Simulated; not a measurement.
# MgO₂: phonon dispersion

MgO₂ in the trigonal space group R3̄m, a = 3.143 Å and c = 10.335 Å. The plot shows phonons computed with PBEsol+D3(BJ) by density-functional perturbation theory on 3 × 3 × 3 wavevectors (a plane-wave cutoff of 420 eV and 9 × 9 × 9 k-points), at the computed lattice constants. The density of states is smoothed a little.

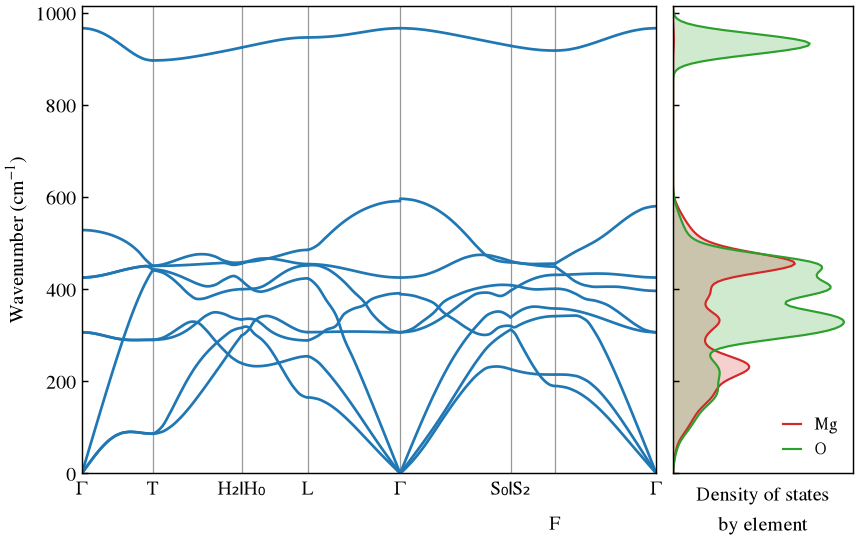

A gap from 596 to 897 cm⁻¹ parts the highest branch from the rest. O takes the larger part on both sides of the gap: about 65 % under it and nearly 100 % over it. Along Γ–T, for example, the two lowest branches coincide: they are the transverse acoustic pair, which reaches 86.1 cm⁻¹ at T. With these modes the heat capacity at 300 K is 73 % of the Dulong–Petit value. The zero-point energy comes to 76 meV per atom.

| point | frequencies (cm⁻¹) |
| --- | --- |
| Γ (from T) | 0.0 (3×), 306 (2×), 425 (2×), 528, 967 |
| T | 86.1 (2×), 290 (2×), 441, 443, 451 (2×), 897 |
| H₂, H₀ | 239, 300, 316, 334, 400, 419, 456, 458, 925 |
| L | 165, 254, 289, 307, 424, 452, 454, 485, 947 |
| S₀, S₂ | 226, 312, 320, 339, 397, 409, 458, 461, 928 |
| F | 190, 214, 341, 358, 401, 431, 449, 456, 918 |

The run says nothing on whether this crystal structure is the stable one.

Cost of the run (DFPT phonons, PBEsol+D3(BJ), MgO2, 3 atoms, k-mesh 9×9×9, cutoff 420 eV, q-mesh 3×3×3): 2.7 min of wall time on 4 threads of Arm Neoverse V1, shared host.
